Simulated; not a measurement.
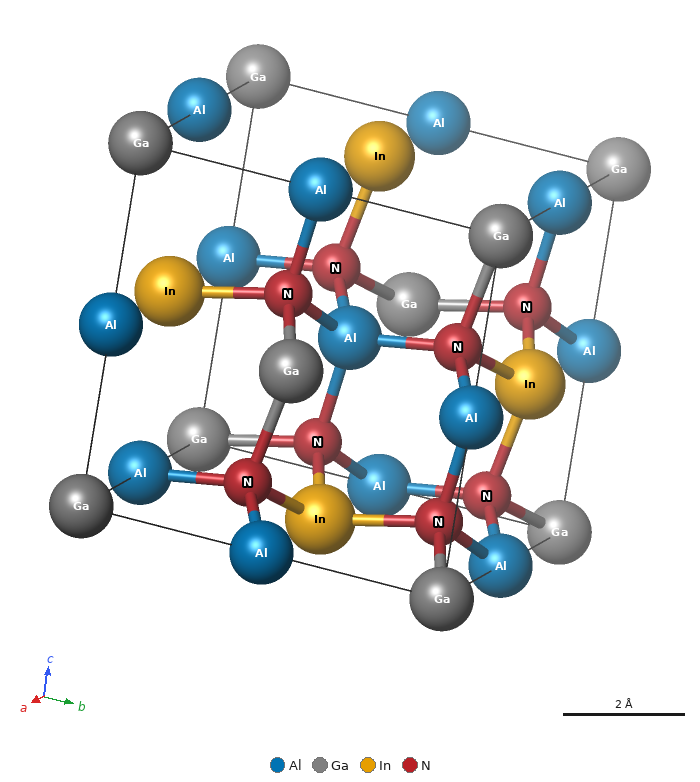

The structure as given in the input (ball-and-stick view of the cell of the calculation, seen slightly off an axis). Near neighbours in the crystal (not all of them lie inside the picture): Al has 4 N at 1.91 Å; Ga has 4 N at 2.04 Å; In has 4 N at 2.04 Å; N has 2 Al at 1.91 Å, 1 Ga at 2.04 Å and 1 In at 2.04 Å.

## Run report: Al2InGaN4, geometry relaxation (part 1 of 2)

System: Al2InGaN4 (P-42m, 16 atoms in the cell).
Method: DFT r2SCAN, scalar-relativistic, plane waves, PAW, no spin polarisation.

The structure derives from a Materials Project entry. It belongs to a series of runs on one base structure; here: 2 of 4 Ga sites taken by In, cell and atoms relaxed.

**Input file**
```yaml
crystal:
  lattice:
    - [-3.2150929694, -3.2150929694, -4.5709045753]
    - [3.2150929694, -3.2150929694, 4.5709045753]
    - [-3.2150929694, 3.2150929694, 4.5709045753]
  atoms:
    - { symbol: Al, position: [0.0, 0.0, 0.5] }
    - { symbol: Al, position: [0.0, 0.5, 0.0] }
    - { symbol: Al, position: [0.5, 0.0, 0.0] }
    - { symbol: Al, position: [0.5, 0.5, 0.5] }
    - { symbol: Ga, position: [1.0, 1.0, 0.0] }
    - { symbol: Ga, position: [0.0, 0.5, 0.5] }
    - { symbol: In, position: [0.5, 1.0, 0.5] }
    - { symbol: In, position: [0.5, 0.5, 0.0] }
    - { symbol: "N", position: [0.75, 0.8621005323, 0.6121005323] }
    - { symbol: "N", position: [0.75, 0.3621005323, 0.1121005323] }
    - { symbol: "N", position: [0.25, 0.8621005323, 0.1121005323] }
    - { symbol: "N", position: [0.25, 0.3621005323, 0.6121005323] }
    - { symbol: "N", position: [0.75, 0.8878994677, 0.1378994677] }
    - { symbol: "N", position: [0.75, 0.3878994677, 0.6378994677] }
    - { symbol: "N", position: [0.25, 0.8878994677, 0.6378994677] }
    - { symbol: "N", position: [0.25, 0.3878994677, 0.1378994677] }
basis:
  ecutwfc: 500
kpoints:
  mp_grid: { grid: [6, 6, 6] }
hamiltonian:
  xc: r2scan
scf:
  occupations: { method: gaussian, width: 0.02 }
output:
  forces: true
  stress: true
  eigenvalues: true
relax:
  adjacent_minimum: "off"
  f_tol: 0.015
  max_steps: 60
  cell: { stress_tol: 0.15 }
```

Hardware: 2 threads of Intel Xeon (Granite Rapids), 176 GiB of memory available, shared host.

Command:
```bash
dft run input.yaml --threads 2 --pin off --max-ram 5120MiB --backend cpu --events-out ev --progress --plain --runs-dir out
```

**What the program printed**
```
Engine: dft, x86_64-unknown-linux-gnu
Pseudopotentials: kind: paw
Pseudopotential: Al, paw, valence charge 3, recommended cutoff 500 eV (meta_gga), Al.paw
Pseudopotential: Ga, paw, valence charge 13, recommended cutoff 500 eV (meta_gga), Ga.paw
Pseudopotential: In, paw, valence charge 13, recommended cutoff 500 eV (meta_gga), In.paw
Pseudopotential: N, paw, valence charge 5, recommended cutoff 500 eV (meta_gga), N.paw
Functional definition: r2SCAN
  parameter k0 = 0.174
  parameter k1 = 0.065
  parameter a1 = 4.9479
  exchange = r2scan_x(k0 = k0, k1 = k1, a1 = a1)
  correlation = r2scan_c
Crystal: 16 atoms, lattice volume = 188.995 Å³
Basis set: ecut = 500 eV, 4829 PW (Γ), exchange–correlation on 192×192×192 points (64 copies of the dense FFT grid, shifted against one another)
Bands: 68, of which v1, the nominal top of the filled ones, is band 52 counted from 1 (51 counted from 0)
Symmetry: 16 space group operations
Space group: P-42m (ITA 111), of the structure as read, at distance tolerance 5.7e-5 Å
k-points: 30 of 216 (time reversal used)
Non-local potential: Al, projectors of the file, l = 0: 2, l = 1: 2, l = 2: 1
Non-local potential: Ga, projectors of the file, l = 0: 2, l = 1: 2, l = 2: 3, l = 3: 1
Non-local potential: In, projectors of the file, l = 0: 2, l = 1: 2, l = 2: 2, l = 3: 2
Non-local potential: N, projectors of the file, l = 0: 2, l = 1: 2, l = 2: 1
PAW form: soft (Blöchl's): semilocal exchange-correlation on the pseudo side does not see the compensation charge
PAW frozen core: Al, regenerated for the run's functional (the file was generated under x = pbe(κ = 0.804, μ = 0.2195149727645171), c = pbe(β = 0.06672455060314922))
PAW frozen core: Ga, regenerated for the run's functional (the file was generated under x = pbe(κ = 0.804, μ = 0.2195149727645171), c = pbe(β = 0.06672455060314922))
PAW frozen core: In, regenerated for the run's functional (the file was generated under x = pbe(κ = 0.804, μ = 0.2195149727645171), c = pbe(β = 0.06672455060314922))
PAW frozen core: N, regenerated for the run's functional (the file was generated under x = pbe(κ = 0.804, μ = 0.2195149727645171), c = pbe(β = 0.06672455060314922))
PAW one-centre angular grid: Al, 302 points (default); XC on 160 Gauss nodes
PAW one-centre angular grid: Ga, 590 points (default); XC on 160 Gauss nodes
PAW one-centre angular grid: In, 590 points (default); XC on 289 of its mesh's 2783 points in the sphere
PAW one-centre angular grid: N, 302 points (default); XC on 160 Gauss nodes
Initial density: superposition of atomic densities (neutral atoms: chi_scale 0, normalization atom), corrected by the library's trained network
Initial wavefunctions: pseudopotential atomic-orbital guess
Functional: x = r2scan, c = r2scan; τ floored in thin density (d = 2e-4 eV/Å³)
SCF iter   1: F=—  HF=-24058.080600 eV  |F-HF|=—  |Δ(HF+E_count)|=         —  Δρ=8.96e-3  dr2=9.66e-2  dr2_τ=9.35e-1  ethr=1.77e-3  ⟨swp⟩=6.6  Hψ=8704  notcnv=0  defer=94
preconditioner: auto → Resta (q_TF=auto, 2.470 Å⁻¹)  ε∞=3.9  [insulator: Δε(μ)=2.267 eV  Ē_g=16.087 eV  σ=0.020 eV  W_gap=1.00  n_scr=58 (ndim 8)  ℏωp=27.5 eV  f_vac=0.000  D(μ)=0.00/eV (n_scr^D=0)  ε∞_Penn≈3.9]
SCF iter   2: F=—  HF=-24058.473676 eV  |F-HF|=—  |Δ(HF+E_count)|=   3.93e-1  Δρ=5.14e-3  dr2=3.72e-2  dr2_τ=7.81e-4  ethr=9.29e-5  ⟨swp⟩=3.0  Hψ=4368  notcnv=0  defer=260
SCF iter   3: F=—  HF=-24058.470107 eV  |F-HF|=—  |Δ(HF+E_count)|=   3.57e-3  Δρ=2.37e-3  dr2=5.07e-3  dr2_τ=6.46e-4  ethr=3.58e-5  ⟨swp⟩=2.1  Hψ=3327  notcnv=0  defer=260
SCF iter   4: F=—  HF=-24058.468542 eV  |F-HF|=—  |Δ(HF+E_count)|=   1.56e-3  Δρ=4.20e-4  dr2=2.03e-4  dr2_τ=4.93e-5  ethr=4.87e-6  ⟨swp⟩=2.0  Hψ=3473  notcnv=0  defer=260
SCF iter   5: F=—  HF=-24058.468593 eV  |F-HF|=—  |Δ(HF+E_count)|=   5.09e-5  Δρ=1.27e-4  dr2=3.34e-5  dr2_τ=1.11e-6  ethr=1.96e-7  ⟨swp⟩=2.2  Hψ=3109  notcnv=0  defer=260
SCF iter   6: F=—  HF=-24058.468493 eV  |F-HF|=—  |Δ(HF+E_count)|=   9.99e-5  Δρ=6.10e-5  dr2=5.57e-6  dr2_τ=7.74e-7  ethr=3.22e-8  ⟨swp⟩=2.0  Hψ=3340  notcnv=0  defer=260
SCF iter   7: F=—  HF=-24058.468492 eV  |F-HF|=—  |Δ(HF+E_count)|=   1.09e-6  Δρ=1.14e-5  dr2=1.81e-7  dr2_τ=4.98e-9  ethr=5.35e-9  ⟨swp⟩=2.0  Hψ=3205  notcnv=0  defer=260
SCF iter   8: F=-24058.468492 eV  HF=-24058.468492 eV  |F-HF|=3.56e-9  |Δ(HF+E_count)|=   9.44e-8  Δρ=2.15e-6  dr2=8.32e-9  dr2_τ=2.31e-10  ethr=9.62e-11  ⟨swp⟩=13.7  Hψ=9629  notcnv=0
SCF 1 converged in 8 iterations: F = -24058.468492 eV  dr2 = 8.32e-9
  greatest PAW one-centre occupation: 0.995 electrons in one spin orbital (limit 2), on the Ga atom at site 5 (counted from 0), in its partial waves of l = 2
relax step   1: F+E_penalty+E_count = -24058.46849206 eV  Δ(F+E_penalty+E_count) = +0.000e0 eV  max|allowed force component| = 2.094e0 eV/Å  Δτ_max = 0.0000 Å  P = +2.154 GPa  Ω = 188.995 Å³  (8 SCF iters, dr2 threshold 1.00e-7 eV, accepted)
Crystal: 16 atoms, lattice volume = 190.670 Å³
Basis set: ecut = 500 eV, 4909 PW (Γ), exchange–correlation on 192×192×192 points (64 copies of the dense FFT grid, shifted against one another)
Initial density: handed on by an earlier stage of this run
Initial wavefunctions: those handed on with the density
iter 1 solved again at ethr=1.26e-4 eV; its pass at ethr=3.10e-3 eV (dr2=1.31e-1 eV) is discarded
SCF iter   1: F=—  HF=-24059.124240 eV  |F-HF|=—  |Δ(HF+E_count)|=         —  Δρ=6.81e-3  dr2=1.33e-1  dr2_τ=8.98e-1  ethr=1.26e-4  ⟨swp⟩=4.1  Hψ=9785  notcnv=0
preconditioner: auto → Resta (q_TF=auto, 2.466 Å⁻¹)  ε∞=4.0  [insulator: Δε(μ)=2.270 eV  Ē_g=15.870 eV  σ=0.020 eV  W_gap=1.00  n_scr=58 (ndim 8)  ℏωp=27.4 eV  f_vac=0.000  D(μ)=0.00/eV (n_scr^D=0)  ε∞_Penn≈4.0]
SCF iter   2: F=—  HF=-24059.178378 eV  |F-HF|=—  |Δ(HF+E_count)|=   5.41e-2  Δρ=3.59e-3  dr2=3.19e-2  dr2_τ=3.48e-4  ethr=1.26e-4  ⟨swp⟩=3.0  Hψ=3659  notcnv=0
SCF iter   3: F=—  HF=-24059.170723 eV  |F-HF|=—  |Δ(HF+E_count)|=   7.65e-3  Δρ=8.34e-4  dr2=7.98e-4  dr2_τ=5.44e-5  ethr=3.06e-5  ⟨swp⟩=3.1  Hψ=4094  notcnv=0
SCF iter   4: F=—  HF=-24059.170343 eV  |F-HF|=—  |Δ(HF+E_count)|=   3.80e-4  Δρ=3.82e-4  dr2=1.71e-4  dr2_τ=7.87e-6  ethr=7.68e-7  ⟨swp⟩=2.0  Hψ=3951  notcnv=0
SCF iter   5: F=—  HF=-24059.170384 eV  |F-HF|=—  |Δ(HF+E_count)|=   4.04e-5  Δρ=1.30e-4  dr2=2.64e-5  dr2_τ=1.38e-6  ethr=1.64e-7  ⟨swp⟩=2.4  Hψ=3668  notcnv=0
SCF iter   6: F=—  HF=-24059.170387 eV  |F-HF|=—  |Δ(HF+E_count)|=   3.78e-6  Δρ=4.36e-5  dr2=3.31e-6  dr2_τ=5.68e-7  ethr=2.54e-8  ⟨swp⟩=2.0  Hψ=3385  notcnv=0
SCF iter   7: F=-24059.170388 eV  HF=-24059.170388 eV  |F-HF|=7.81e-8  |Δ(HF+E_count)|=   1.17e-7  Δρ=1.33e-5  dr2=2.19e-7  dr2_τ=1.78e-8  ethr=1.54e-9  ⟨swp⟩=7.5  Hψ=8792  notcnv=0
SCF 2 converged in 7 iterations: F = -24059.170388 eV  dr2 = 2.19e-7
relax step   2: F+E_penalty+E_count = -24059.17038763 eV  Δ(F+E_penalty+E_count) = -7.019e-1 eV  max|allowed force component| = 3.824e-1 eV/Å  Δτ_max = 0.0720 Å  P = -1.288 GPa  Ω = 190.670 Å³  energy of the carried Pulay correction = -5.739e-4 eV  (7 SCF iters, dr2 threshold 1.60e-6 eV, accepted)
Crystal: 16 atoms, lattice volume = 188.760 Å³
Basis set: ecut = 500 eV, 4837 PW (Γ), exchange–correlation on 192×192×192 points (64 copies of the dense FFT grid, shifted against one another)
iter 1 solved again at ethr=2.18e-5 eV; its pass at ethr=3.10e-3 eV (dr2=2.27e-2 eV) is discarded
SCF iter   1: F=—  HF=-24059.213891 eV  |F-HF|=—  |Δ(HF+E_count)|=         —  Δρ=2.89e-3  dr2=2.31e-2  dr2_τ=1.03e-1  ethr=2.18e-5  ⟨swp⟩=4.4  Hψ=9887  notcnv=0
preconditioner: auto → Resta (q_TF=auto, 2.470 Å⁻¹)  ε∞=4.0  [insulator: Δε(μ)=2.393 eV  Ē_g=15.975 eV  σ=0.020 eV  W_gap=1.00  n_scr=58 (ndim 8)  ℏωp=27.6 eV  f_vac=0.000  D(μ)=0.00/eV (n_scr^D=0)  ε∞_Penn≈4.0]
SCF iter   2: F=—  HF=-24059.218117 eV  |F-HF|=—  |Δ(HF+E_count)|=   4.23e-3  Δρ=1.31e-3  dr2=4.51e-3  dr2_τ=1.68e-4  ethr=2.18e-5  ⟨swp⟩=3.1  Hψ=3476  notcnv=0
SCF iter   3: F=—  HF=-24059.217338 eV  |F-HF|=—  |Δ(HF+E_count)|=   7.79e-4  Δρ=3.73e-4  dr2=2.26e-4  dr2_τ=1.36e-5  ethr=4.34e-6  ⟨swp⟩=2.0  Hψ=3799  notcnv=0
SCF iter   4: F=—  HF=-24059.217211 eV  |F-HF|=—  |Δ(HF+E_count)|=   1.27e-4  Δρ=1.47e-4  dr2=2.90e-5  dr2_τ=3.33e-6  ethr=2.17e-7  ⟨swp⟩=2.0  Hψ=3573  notcnv=0
SCF iter   5: F=—  HF=-24059.217211 eV  |F-HF|=—  |Δ(HF+E_count)|=   3.30e-7  Δρ=6.09e-5  dr2=5.15e-6  dr2_τ=1.83e-7  ethr=2.79e-8  ⟨swp⟩=2.2  Hψ=3366  notcnv=0
SCF iter   6: F=-24059.217213 eV  HF=-24059.217213 eV  |F-HF|=6.00e-8  |Δ(HF+E_count)|=   2.36e-6  Δρ=1.05e-5  dr2=1.47e-7  dr2_τ=7.47e-9  ethr=1.54e-9  ⟨swp⟩=8.4  Hψ=9394  notcnv=0
SCF 3 converged in 6 iterations: F = -24059.217213 eV  dr2 = 1.47e-7
relax step   3: F+E_penalty+E_count = -24059.21721293 eV  Δ(F+E_penalty+E_count) = -4.683e-2 eV  max|allowed force component| = 5.928e-2 eV/Å  Δτ_max = 0.0235 Å  P = +0.386 GPa  Ω = 188.760 Å³  energy of the carried Pulay correction = +8.086e-5 eV  (6 SCF iters, dr2 threshold 1.60e-6 eV, accepted)
Crystal: 16 atoms, lattice volume = 189.132 Å³
Basis set: ecut = 500 eV, 4877 PW (Γ), exchange–correlation on 192×192×192 points (64 copies of the dense FFT grid, shifted against one another)
iter 1 solved again at ethr=4.14e-7 eV; its pass at ethr=3.10e-3 eV (dr2=4.31e-4 eV) is discarded
SCF iter   1: F=—  HF=-24059.218272 eV  |F-HF|=—  |Δ(HF+E_count)|=         —  Δρ=4.44e-4  dr2=4.88e-4  dr2_τ=1.71e-3  ethr=4.14e-7  ⟨swp⟩=4.0  Hψ=8248  notcnv=0
preconditioner: auto → Resta (q_TF=auto, 2.469 Å⁻¹)  ε∞=4.0  [insulator: Δε(μ)=2.367 eV  Ē_g=15.944 eV  σ=0.020 eV  W_gap=1.00  n_scr=58 (ndim 8)  ℏωp=27.5 eV  f_vac=0.000  D(μ)=0.00/eV (n_scr^D=0)  ε∞_Penn≈4.0]
SCF iter   2: F=—  HF=-24059.218546 eV  |F-HF|=—  |Δ(HF+E_count)|=   2.75e-4  Δρ=2.05e-4  dr2=9.72e-5  dr2_τ=4.00e-6  ethr=4.14e-7  ⟨swp⟩=2.7  Hψ=3500  notcnv=0
SCF iter   3: F=—  HF=-24059.218538 eV  |F-HF|=—  |Δ(HF+E_count)|=   8.61e-6  Δρ=6.19e-5  dr2=5.90e-6  dr2_τ=3.11e-7  ethr=9.35e-8  ⟨swp⟩=2.0  Hψ=2747  notcnv=0
SCF iter   4: F=—  HF=-24059.218539 eV  |F-HF|=—  |Δ(HF+E_count)|=   1.15e-6  Δρ=2.65e-5  dr2=1.03e-6  dr2_τ=1.00e-7  ethr=9.00e-10  ⟨swp⟩=8.7  Hψ=10413  notcnv=0
SCF iter   5: F=-24059.218539 eV  HF=-24059.218539 eV  |F-HF|=7.53e-8  |Δ(HF+E_count)|=   1.90e-7  Δρ=1.02e-5  dr2=1.42e-7  dr2_τ=5.18e-9  ethr=9.00e-10  ⟨swp⟩=5.0  Hψ=7909  notcnv=0
SCF 4 converged in 5 iterations: F = -24059.218539 eV  dr2 = 1.42e-7
relax step   4: F+E_penalty+E_count = -24059.21853880 eV  Δ(F+E_penalty+E_count) = -1.326e-3 eV  max|allowed force component| = 1.101e-2 eV/Å  Δτ_max = 0.0029 Å  P = +0.037 GPa  Ω = 189.132 Å³  energy of the carried Pulay correction = -4.737e-5 eV  (5 SCF iters, dr2 threshold 9.36e-7 eV, accepted)
Initial wavefunctions: pseudopotential atomic-orbital guess (no wavefunctions were taken with the density)
iter 1 solved again at ethr=3.06e-8 eV; its pass at ethr=3.10e-3 eV (dr2=3.19e-5 eV) is discarded
SCF iter   1: F=—  HF=-24059.218666 eV  |F-HF|=—  |Δ(HF+E_count)|=         —  Δρ=3.68e-5  dr2=1.86e-7  dr2_τ=6.42e-8  ethr=3.06e-8  ⟨swp⟩=5.3  Hψ=15467  notcnv=0
preconditioner: auto → Resta (q_TF=auto, 2.469 Å⁻¹)  ε∞=4.0  [insulator: Δε(μ)=2.369 eV  Ē_g=15.947 eV  σ=0.020 eV  W_gap=1.00  n_scr=58 (ndim 8)  ℏωp=27.5 eV  f_vac=0.000  D(μ)=0.00/eV (n_scr^D=0)  ε∞_Penn≈4.0]
SCF iter   2: F=—  HF=-24059.218577 eV  |F-HF|=—  |Δ(HF+E_count)|=   8.94e-5  Δρ=1.90e-5  dr2=6.97e-8  dr2_τ=1.88e-7  ethr=1.79e-10  ⟨swp⟩=2.0  Hψ=3596  notcnv=0
SCF iter   3: F=—  HF=-24059.218580 eV  |F-HF|=—  |Δ(HF+E_count)|=   3.48e-6  Δρ=2.13e-6  dr2=6.67e-9  dr2_τ=2.41e-10  ethr=6.70e-11  ⟨swp⟩=2.0  Hψ=3600  notcnv=0
SCF iter   4: F=—  HF=-24059.218580 eV  |F-HF|=—  |Δ(HF+E_count)|=   3.19e-8  Δρ=1.90e-6  dr2=7.11e-10  dr2_τ=1.91e-9  ethr=1.38e-12  ⟨swp⟩=6.8  Hψ=8234  notcnv=0
SCF iter   5: F=-24059.218580 eV  HF=-24059.218580 eV  |F-HF|=2.98e-10  |Δ(HF+E_count)|=   3.12e-8  Δρ=1.93e-7  dr2=1.61e-11  dr2_τ=1.86e-11  ethr=1.00e-12  ⟨swp⟩=4.0  Hψ=5648  notcnv=0
SCF 5 converged in 5 iterations: F = -24059.218580 eV  dr2 = 1.61e-11
relax step   5: F+E_penalty+E_count = -24059.21857998 eV  Δ(F+E_penalty+E_count) = -4.118e-5 eV  max|allowed force component| = 1.101e-2 eV/Å  Δτ_max = 0.0000 Å  P = +0.037 GPa  Ω = 189.132 Å³  stress off target by 5.26e-2 GPa  SCF on the basis re-selected at this cell (its energy is not comparable with the rows above)  (5 SCF iters)
```

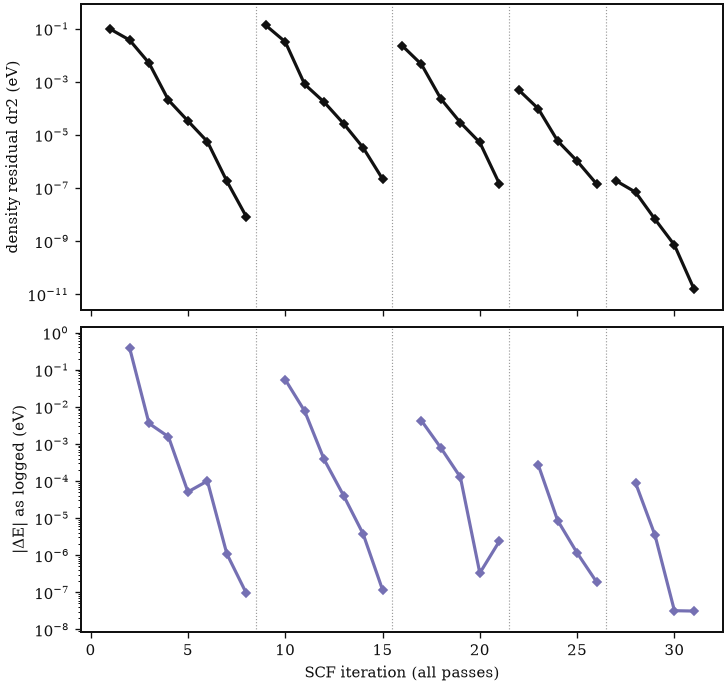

Convergence of the self-consistent field: density residual dr2 and size of the energy change against the SCF iteration. The dotted lines part the SCF passes of the relaxation: geometry steps, rejected trials and re-solves on a re-selected basis. The 5 passes take 5 to 8 iterations each, 31 in all.

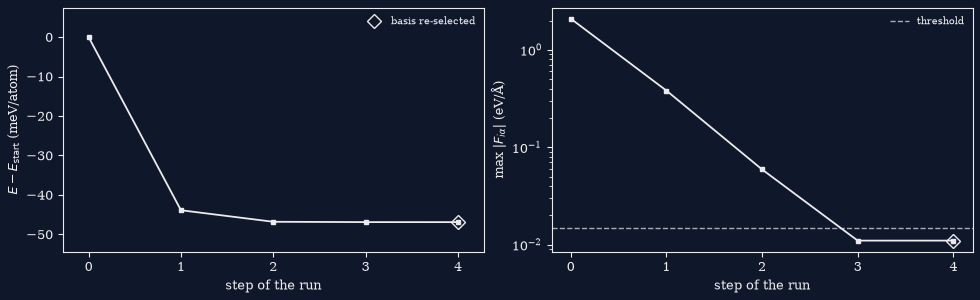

Progress of the relaxation, step by step (the first geometry is step 0 here and step 1 in the log).

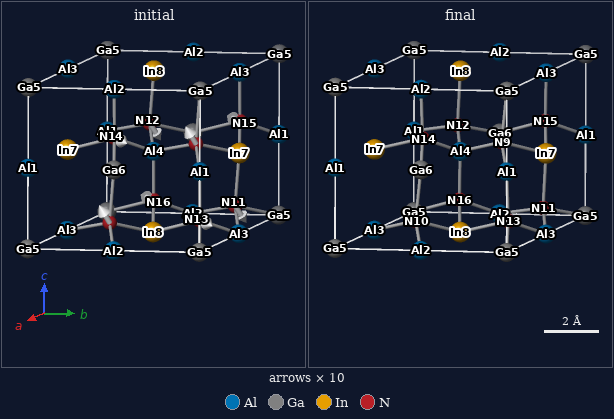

Before (left) and after (right) the relaxation, at one scale (ball-and-stick view of the cell of the calculation, seen at an oblique angle). The white arrows give the displacements (without the part carried along by the change of the cell), magnified 10 times. The largest moves relative to the cell, 0.090 Å, are those of 8 atoms (N9, N10, N11, N12 and others). Al and Ga and In stay in place. The drawn cell changes as follows: a = b = c 6.447 → 6.442 Å (−0.1 %), α 89.7° → 90.1°, β 120.2° → 120.0°, γ 120.2° → 120.0°; the volume changes by +0.1 %. Distances before and after: Ga5–N11 2.043 → 1.972 Å, In7–N11 2.043 → 2.113 Å, Al1–N12 1.906 → 1.910 Å. Among the angles that change: N10–Al2–N16 106.8° → 102.0°, N10–Al2–N14 106.8° → 111.4°, N10–In8–N12 103.8° → 107.2°. The space group stays P-42m (No. 111). After 3 geometry steps the energy has fallen by 46.9 meV per atom. The largest force component goes from 2.1 to 0.011 eV/Å. The pressure goes from 2.15 to 0.04 GPa. A last SCF at the same geometry on a re-selected plane-wave basis shifts the energy by next to nothing (0.0 meV per atom). (Atoms are counted from 1 in the order of the input.)

The r2SCAN cell relaxation behind this (16 atoms in its input) took 2.5 min of wall time on 2 threads of Intel Xeon 6975P-C (Granite Rapids). The machine was shared, so the time is rough. The program was a development build.
